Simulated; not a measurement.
# Single-point calculation, with input and output: Si

System: Si (slab, 16 atoms in the cell).
Method: DFT PBEsol, scalar-relativistic, plane waves, PAW, PAW set soft_1, no spin polarisation.

The structure derives from an entry of the Crystallography Open Database. Figures and captions count atoms from 1; the log counts them from 0 in places.

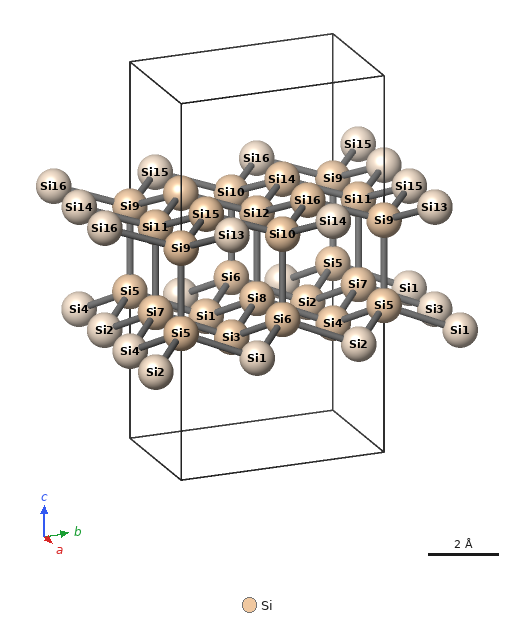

Fig. 1: The input geometry (ball-and-stick view of the cell of the calculation, with the vacuum cut short, seen slightly off an axis; neighbours outside the cell are drawn fainter; atoms are numbered from 1 in the order of the input). An atom can appear more than once, as a periodic image. Near neighbours in the periodic cell (some may lie outside the picture): Si has 3 Si at 2.31 to 2.35 Å; Si has 4 Si at 2.31 to 2.47 Å.

The input:
```yaml
crystal:
  lattice:
    - [7.6832158184, 0.0, 0.0]
    - [-3.8416079092, 6.6538600815, 0.0]
    - [0.0, 0.0, 20.5499118087]
  atoms:
    - { symbol: Si, position: [0.1666666667, 0.3333333333, 0.1946480373] }
    - { symbol: Si, position: [0.1666666667, 0.8333333333, 0.1946480373] }
    - { symbol: Si, position: [0.6666666667, 0.3333333333, 0.1946480373] }
    - { symbol: Si, position: [0.6666666667, 0.8333333333, 0.1946480373] }
    - { symbol: Si, position: [0.0, 0.0, 0.2328070785] }
    - { symbol: Si, position: [0.0, 0.5, 0.2328070785] }
    - { symbol: Si, position: [0.5, 0.0, 0.2328070785] }
    - { symbol: Si, position: [0.5, 0.5, 0.2328070785] }
    - { symbol: Si, position: [0.0, 0.0, 0.3529461984] }
    - { symbol: Si, position: [0.0, 0.5, 0.3529461984] }
    - { symbol: Si, position: [0.5, 0.0, 0.3529461984] }
    - { symbol: Si, position: [0.5, 0.5, 0.3529461984] }
    - { symbol: Si, position: [0.3333333333, 0.1666666667, 0.3844255821] }
    - { symbol: Si, position: [0.3333333333, 0.6666666667, 0.3844255821] }
    - { symbol: Si, position: [0.8333333333, 0.1666666667, 0.3844255821] }
    - { symbol: Si, position: [0.8333333333, 0.6666666667, 0.3844255821] }
basis:
  ecutwfc: 420
kpoints:
  mp_grid: { grid: [6, 6, 1] }
hamiltonian:
  xc: pbesol
  pseudopotentials: { kind: paw, paw: { folder: soft_1 } }
scf:
  occupations: { method: gaussian, width: 0.05 }
output:
  forces: true
  eigenvalues: true
efield:
  axis: 3
  dipole_correction: true
  ramp_width: 0.04
```

Launch command:
```bash
dft run input.yaml --threads 1 --pin off --max-ram 3072MiB --backend cpu --events-out ev --progress --plain --runs-dir out
```

Output:
```
Warning: [file] the record states the generating functional pbe (its physics header spells it `PBE`), which answers neither for hamiltonian.xc's functional nor for the pbesol family's — results may be inconsistent (PPs are generated against a specific XC)
Engine: dft, aarch64-unknown-linux-gnu
Pseudopotentials: kind: paw
Pseudopotential: Si, paw, valence charge 4, recommended cutoff 420 eV (normal), [file]
Functional definition: PBEsol
  exchange = pbesol_x
  correlation = pbesol_c
Crystal: 16 atoms, lattice volume = 1050.574 Å³
Basis set: ecut = 420 eV, 20487 PW (Γ), exchange–correlation on 108×108×288 points (8 copies of the dense FFT grid, shifted against one another)
Bands: 48, of which v1, the nominal top of the filled ones, is band 32 counted from 1 (31 counted from 0)
Symmetry: 24 space group operations
Space group: P3m1 (ITA 156), of the structure as read, at distance tolerance 1.0e-4 Å
k-points: 7 of 36 (time reversal used)
Non-local potential: Si, projectors of the file, l = 0: 2, l = 1: 2, l = 2: 1
PAW form: soft (Blöchl's): semilocal exchange-correlation on the pseudo side does not see the compensation charge
PAW frozen core: Si, regenerated for the run's functional, and the local potential with it (the file was generated under x = pbe(κ = 0.804, μ = 0.2195149727645171), c = pbe(β = 0.06672455060314922))
PAW one-centre angular grid: Si, 110 points (default); XC on 64 Gauss nodes
Initial density: superposition of atomic densities (neutral atoms: chi_scale 0, normalization atom)
Initial wavefunctions: pseudopotential atomic-orbital guess
Functional: x = pbesol(κ = 0.804, μ = 0.12345679012345678), c = pbesol(β = 0.046)
SCF iter   1: F=—  HF=-9937.277498 eV  |F-HF|=—  |Δ(HF+E_count)|=         —  Δρ=2.36e-2  dr2=7.80e0  ethr=3.10e-3  p=0.000 e·Å  D=6.08e-8 V/Å  ΔV_dip=-0.00 eV  dr2_dipole=9.57e-2  V_vac-E_F(+/−)=6.23/6.23 eV  ⟨swp⟩=10.6  Hψ=2155  notcnv=0  defer=4
efield: sawtooth ramp at fractional position 0.7695 (placed from the atoms, in the widest stretch of the axis that holds none; the zero of the levels goes with the place), width 0.0400; the density the first Hamiltonian is built on has a dipole p = 0.000 e·Å; the dipole correction subtracts the counter field D = 6.08e-8 V/Å, which shifts the + side's vacuum level by -0.00 eV against the − side's; the planar-averaged density in the ramp window peaks in size at 1.4e-7 e/Å³
preconditioner: auto → LDOS  [insulator: Δε(μ)=0.141 eV  Ē_g=7.363 eV  σ=0.050 eV  W_gap=0.69  n_scr=82 (ndim 8)  ℏωp=9.2 eV  f_vac=0.573  D(μ)=3.76/eV (n_scr^D=4)  ε∞_Penn≈2.5  β→1.0]
SCF iter   2: F=—  HF=-9935.607245 eV  |F-HF|=—  |Δ(HF+E_count)|=    1.67e0  Δρ=8.64e-3  dr2=6.01e0  ethr=3.10e-3  p=0.284 e·Å  D=4.89e-2 V/Å  ΔV_dip=-1.00 eV  dr2_dipole=2.05e0  V_vac-E_F(+/−)=3.84/4.84 eV  ⟨swp⟩=4.1  Hψ=791  notcnv=0  defer=67
SCF iter   3: F=—  HF=-9935.736713 eV  |F-HF|=—  |Δ(HF+E_count)|=   1.29e-1  Δρ=9.33e-3  dr2=1.20e1  ethr=3.10e-3  p=-0.270 e·Å  D=-4.65e-2 V/Å  ΔV_dip=0.96 eV  dr2_dipole=4.82e0  V_vac-E_F(+/−)=5.55/4.59 eV  ⟨swp⟩=4.4  Hψ=687  notcnv=0  defer=63
SCF iter   4: F=—  HF=-9935.062849 eV  |F-HF|=—  |Δ(HF+E_count)|=   6.74e-1  Δρ=2.54e-3  dr2=8.41e-1  ethr=3.10e-3  p=-0.028 e·Å  D=-4.77e-3 V/Å  ΔV_dip=0.10 eV  dr2_dipole=3.26e-1  V_vac-E_F(+/−)=5.02/4.92 eV  ⟨swp⟩=3.0  Hψ=411  notcnv=0  defer=63
SCF iter   5: F=—  HF=-9935.014643 eV  |F-HF|=—  |Δ(HF+E_count)|=   4.82e-2  Δρ=3.00e-4  dr2=4.20e-3  ethr=1.31e-3  p=0.052 e·Å  D=8.91e-3 V/Å  ΔV_dip=-0.18 eV  dr2_dipole=1.10e-3  V_vac-E_F(+/−)=4.75/4.93 eV  ⟨swp⟩=1.7  Hψ=370  notcnv=0  defer=63
SCF iter   6: F=—  HF=-9935.015674 eV  |F-HF|=—  |Δ(HF+E_count)|=   1.03e-3  Δρ=1.50e-4  dr2=5.17e-4  ethr=6.57e-6  p=0.043 e·Å  D=7.48e-3 V/Å  ΔV_dip=-0.15 eV  dr2_dipole=8.65e-7  V_vac-E_F(+/−)=4.75/4.90 eV  ⟨swp⟩=3.3  Hψ=676  notcnv=0  defer=63
SCF iter   7: F=—  HF=-9935.015674 eV  |F-HF|=—  |Δ(HF+E_count)|=   2.03e-7  Δρ=7.33e-5  dr2=1.94e-4  ethr=8.07e-7  p=0.041 e·Å  D=7.02e-3 V/Å  ΔV_dip=-0.14 eV  dr2_dipole=4.13e-5  V_vac-E_F(+/−)=4.75/4.89 eV  ⟨swp⟩=2.6  Hψ=510  notcnv=0  defer=63
SCF iter   8: F=—  HF=-9935.015692 eV  |F-HF|=—  |Δ(HF+E_count)|=   1.75e-5  Δρ=2.25e-5  dr2=1.75e-5  ethr=3.04e-7  p=0.040 e·Å  D=6.91e-3 V/Å  ΔV_dip=-0.14 eV  dr2_dipole=2.64e-6  V_vac-E_F(+/−)=4.75/4.89 eV  ⟨swp⟩=1.0  Hψ=273  notcnv=0  defer=63
SCF iter   9: F=—  HF=-9935.015714 eV  |F-HF|=—  |Δ(HF+E_count)|=   2.20e-5  Δρ=9.35e-6  dr2=9.91e-6  ethr=2.73e-8  p=0.040 e·Å  D=6.84e-3 V/Å  ΔV_dip=-0.14 eV  dr2_dipole=4.19e-6  V_vac-E_F(+/−)=4.75/4.89 eV  ⟨swp⟩=2.1  Hψ=409  notcnv=0  defer=63
SCF iter  10: F=—  HF=-9935.015713 eV  |F-HF|=—  |Δ(HF+E_count)|=   2.05e-7  Δρ=2.25e-6  dr2=4.59e-7  ethr=1.55e-8  p=0.039 e·Å  D=6.79e-3 V/Å  ΔV_dip=-0.14 eV  dr2_dipole=1.80e-7  V_vac-E_F(+/−)=4.75/4.89 eV  ⟨swp⟩=1.1  Hψ=275  notcnv=0  defer=63
SCF iter  11: F=-9935.015713 eV  HF=-9935.015713 eV  |F-HF|=7.60e-8  |Δ(HF+E_count)|=   2.30e-8  Δρ=1.25e-6  dr2=8.42e-8  ethr=1.56e-10  p=0.039 e·Å  D=6.77e-3 V/Å  ΔV_dip=-0.14 eV  dr2_dipole=1.47e-8  V_vac-E_F(+/−)=4.75/4.89 eV  ⟨swp⟩=21.1  Hψ=2532  notcnv=0
SCF 1 converged in 11 iterations: F = -9935.015713 eV  dr2 = 8.42e-8
  greatest PAW one-centre occupation: 0.659 electrons in one spin orbital (limit 2), on the Si atom at site 3 (counted from 0), in its partial waves of l = 0
```

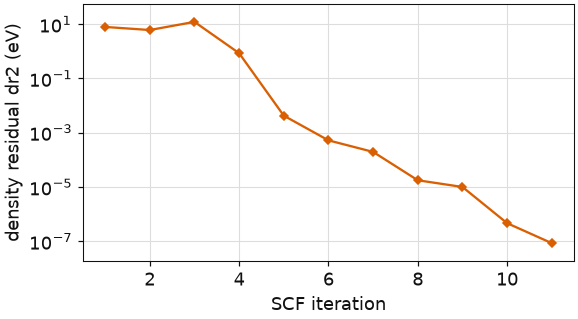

Fig. 2: Convergence of the self-consistent field: density residual dr2 against the SCF iteration. The residual comes down, with one marked jump up, by a factor of about 2, at step 3.

```
SCF converged after 11 iterations
Free energy (F): -9935.015713 eV
Harris-Foulkes:  -9935.015713 eV  (|F-HF|=7.60e-8)
Internal energy: -9935.007728 eV  (E = F + TS)
E sigma→0 (E₀):  -9935.011720 eV
Entropy (-TS):   -0.007986 eV (-0.499 meV/atom)
Fermi energy:    -1.478791 eV
Dipole field:    D = 0.006842 V/Å  (p = 0.039724 e·Å, saw-weighted, corrected)
Work function:   Φ+ = 4.7452 eV   Φ− = 4.8858 eV
Levels:          The Fermi level and band energies are counted from a zero that moves with the ramp; work functions are not
--- Per-component energies (eV) ---
  E_band       = -395.421300
  E_kinetic    = 629.176511
  E_local      = -12849.748089  (includes V_loc(G=0)·N_el)
  E_nonlocal   = 366.864042
  E_hartree    = 6114.665019
  E_xc         = -882.980752
  E_vxc        = -748.790006  (∫ρ·V_xc dr)
  E_paw        = -7960.604341  (= ΣΔE_a)
  E_vpaw       = -22.226167  (= ΣTr[D̂ρ^β])
  E_aug_tail   = 0.000631  (compensation charges beyond the density's cutoff)
  E_efield     = 0.000136  (sawtooth field / dipole correction)
  E_vefield    = -0.014755  (∫n·V_field dr)
  E_ewald      = 4647.114145
  E_core_change = 0.504971  (= ΣΔE_core)
  E_smearing   = -0.007986  (= −TS)
  E_closure    = 0.000000  (closes the sum)
  Σ components = -9935.015713   (vs F -9935.015713, Δ=0.00e0)
--- Forces (eV/Å), atoms counted from 1 ---
  atom   1  Si     0.00000000    -0.00000000     0.60714045
  atom   2  Si     0.00000000    -0.00000000     0.60714045
  atom   3  Si    -0.00000000    -0.00000000     0.60714045
  atom   4  Si     0.00000000    -0.00000000     0.60714045
  atom   5  Si     0.00000000     0.00000000    -0.59870541
  atom   6  Si     0.00000000     0.00000000    -0.59870541
  atom   7  Si    -0.00000000     0.00000000    -0.59870541
  atom   8  Si     0.00000000     0.00000000    -0.59870541
  atom   9  Si     0.00000000    -0.00000000    -0.01289312
  atom  10  Si    -0.00000000    -0.00000000    -0.01289312
  atom  11  Si     0.00000000    -0.00000000    -0.01289312
  atom  12  Si     0.00000000    -0.00000000    -0.01289312
  atom  13  Si    -0.00000000     0.00000000     0.00438752
  atom  14  Si    -0.00000000     0.00000000     0.00438752
  atom  15  Si    -0.00000000     0.00000000     0.00438752
  atom  16  Si    -0.00000000     0.00000000     0.00438752
  max |Σ_I F_I| component: 2.82e-4 eV/Å
--- Band table (eV; the first three rows and the last of 7) ---
  k-point 0: bands = ["-12.8410", "-11.6525", "-10.6204", "-10.6204", "-10.6204", "-9.6441", "-9.6441", "-9.6441", "-8.3821", "-8.3821", "-8.3821", "-8.0300", "-8.0300", "-8.0300", "-6.5239", "-4.2217", "-4.2217", "-4.2217", "-3.9527", "-3.9527", "-3.9527", "-3.0541", "-3.0541", "-3.0541", "-2.9798", "-2.5518", "-2.5518", "-2.5518", "-2.4244", "-2.4244", "-1.6830", "-1.6830", "-0.8285", "-0.8285", "-0.8285", "-0.2914", "-0.1999", "-0.1999", "-0.1999", "0.5670", "0.5670", "0.5670", "0.8240", "1.0301", "1.0301", "1.0301", "1.3024", "1.7076"]
  k-point 1: bands = ["-12.7596", "-11.5709", "-10.9895", "-10.6757", "-10.6757", "-9.8497", "-9.6194", "-9.6194", "-8.4016", "-8.4016", "-8.2146", "-7.7970", "-7.7970", "-7.3667", "-6.4832", "-4.4470", "-4.4470", "-4.4446", "-4.1050", "-4.1050", "-3.8844", "-3.5394", "-3.5394", "-3.0974", "-2.9881", "-2.9496", "-2.5969", "-2.2955", "-2.2889", "-2.2889", "-2.2670", "-1.8137", "-1.0277", "-0.8497", "-0.8497", "-0.1515", "-0.1333", "0.2746", "0.2746", "0.6628", "1.0579", "1.0579", "1.1115", "1.2343", "1.2343", "1.3793", "1.4824", "1.9194"]
  k-point 2: bands = ["-12.5175", "-11.5916", "-11.3279", "-10.7684", "-10.7684", "-10.4050", "-9.6111", "-9.6111", "-8.2770", "-8.2770", "-7.4105", "-7.4105", "-7.4003", "-6.4142", "-6.3164", "-4.9536", "-4.9536", "-4.7798", "-4.3695", "-4.3695", "-4.2449", "-4.1123", "-4.1123", "-3.6839", "-3.6296", "-2.9737", "-2.7951", "-2.5776", "-2.1337", "-2.0445", "-1.8886", "-1.8886", "-1.1510", "-1.0924", "-1.0924", "-0.2795", "0.1365", "0.8693", "0.9302", "1.3196", "1.3456", "1.3456", "1.5770", "1.5770", "2.0919", "2.3925", "2.3925", "2.5718"]
  k-point 6: bands = ["-11.8881", "-11.8881", "-11.8881", "-10.6966", "-10.6966", "-10.6966", "-9.9755", "-9.0441", "-8.6516", "-8.1923", "-6.8200", "-6.8200", "-6.8200", "-5.7228", "-5.5465", "-5.5465", "-5.5465", "-5.3083", "-4.7724", "-4.7724", "-4.7724", "-3.9760", "-3.9760", "-3.9760", "-3.7370", "-3.4205", "-3.4205", "-3.4205", "-2.0701", "-2.0701", "-2.0701", "-1.6383", "-1.5839", "-0.6618", "-0.6618", "-0.6618", "1.6714", "1.7963", "1.7963", "1.7963", "2.1528", "2.1528", "2.1528", "2.3808", "2.4262", "2.5086", "2.5086", "2.5086"]
```

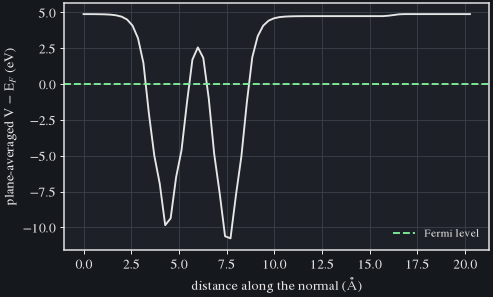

Fig. 3: Plane average of the electrostatic potential energy of an electron across the cell, from the Fermi level. The vacuum level lies 4.75 eV above the Fermi level on the upper side and 4.89 eV on the lower.

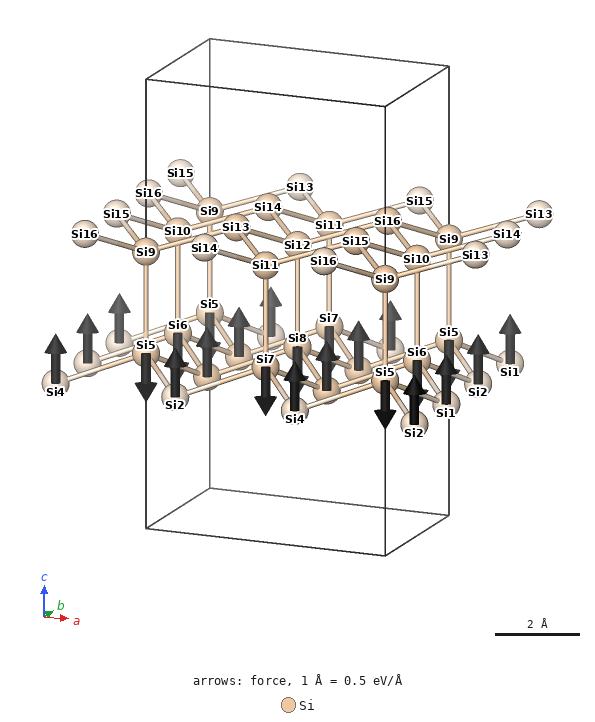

Fig. 4: Forces on the atoms as black arrows (ball-and-stick view of the cell of the calculation, with the vacuum cut short, seen slightly off an axis; neighbours outside the cell are drawn fainter; atoms are numbered from 1 in the order of the input); the smallest are left out. The largest act on Si1, Si2, Si3, Si4 (0.61 eV/Å); Si5, Si6, Si7, Si8 (0.60 eV/Å). The geometry is not a stationary point of this energy.

Key numbers:

| quantity | value |
| --- | --- |
| outcome | converged |
| electrons treated | 64 |
| free energy | −9935.0157 eV |
| work function, top face | 4.75 eV |
| work function, bottom face | 4.89 eV |
| Fermi energy | −1.479 eV |
| gap on the k-point mesh | none (metallic) |
| work function (upper face) | 4.75 eV |
| largest force (length of the vector) | 0.607 eV/Å |
| hardware | 1 thread of Arm Neoverse V2, 24 GiB of memory available, shared host |
| wall time | 33 s |
| peak memory | 0.89 GiB |

The program warns: the PAW datasets were made with another functional.
